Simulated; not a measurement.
# The band structure of RbScS₂

RbScS₂, trigonal, space group R3̄m (No. 166); a = 3.830 Å and c = 22.656 Å. These bands were calculated with the PBE functional (a plane-wave cutoff of 420 eV and 8 × 8 × 8 k-points). Dots are the computed points. Zero is the top of the valence band.

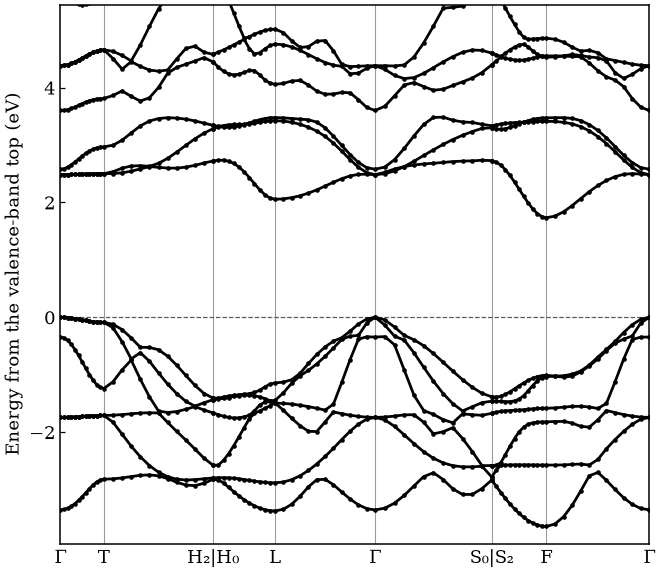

**Where on the path is the highest filled state?** At Γ.

**Where does the lowest empty state lie?** At F.

**Is the gap on this path direct, and how large is it?** Indirect, 1.73 eV; the smallest vertical gap is 2.48 eV.

PBE as a rule gives too small a gap, so the measured one is probably larger.

Measured cost: 8.7 s on 4 threads of Arm Neoverse V2, shared host (SCF, bands and DOS, PBE, RbScS2, 4 atoms, k-mesh 8×8×8, cutoff 420 eV, dense mesh 14×14×14).
